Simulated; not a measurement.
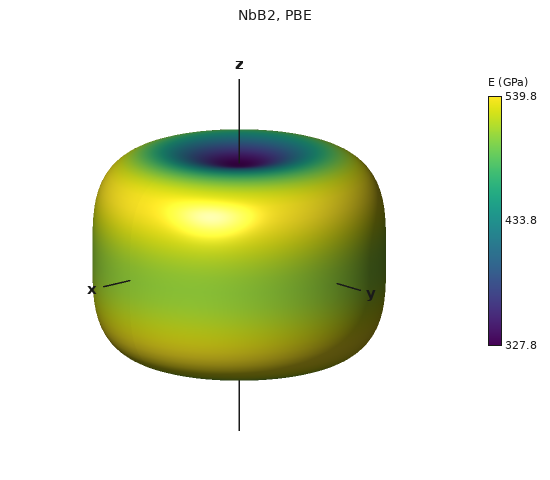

The picture above shows the Young's modulus as a surface whose radius and colour give its value in each direction for NbB₂, space group P6/mmm (No. 191).

Structure:
```yaml
crystal:
  lattice:
    - [3.10845, 0.00000, 0.00000]
    - [-1.55423, 2.69200, 0.00000]
    - [0.00000, 0.00000, 3.33151]
  atoms:
    - { symbol: Nb, position: [0.00000, 0.00000, 0.00000] }
    - { symbol: B, position: [0.33333, 0.66667, 0.50000] }
    - { symbol: B, position: [0.66667, 0.33333, 0.50000] }
```

Calculation: elastic stress-strain coefficients at zero temperature from small strains of the given cell, Voigt order xx yy zz yz xz xy, Cartesian axes of the cell vectors; plane waves with PAW datasets, Γ-centred k mesh. Level: PBE, no spin polarisation.

| setting | value |
| --- | --- |
| wave cutoff | 420 eV |
| k mesh | 18×18×14 |
| occupations | Fermi–Dirac |
| smearing width | 0.15 eV |
| ions | relaxed |
| strain amplitude | 0.005 |

### Between which limits does E lie over all directions?

Over all directions E runs from 328 to 540 GPa, a ratio of 1.65.

### What is E along the Cartesian axes and along their diagonal?

E is 508 GPa along x, 508 GPa along y and 328 GPa along z, and 534 GPa along the body diagonal x + y + z.

Caveats: metal sensitive to the k mesh.

The PBE elastic-constant run behind this (3 atoms in its input) needed 2.7 min on one thread of Intel Xeon 6975P-C (Granite Rapids), with a peak memory of 0.79 GiB. Launch command: `dft run input.yaml --threads 1 --pin off --max-ram 2560MiB --backend cpu --events-out ev --progress --plain --runs-dir out`. The host was shared, so the time is rough. The program was a development build.
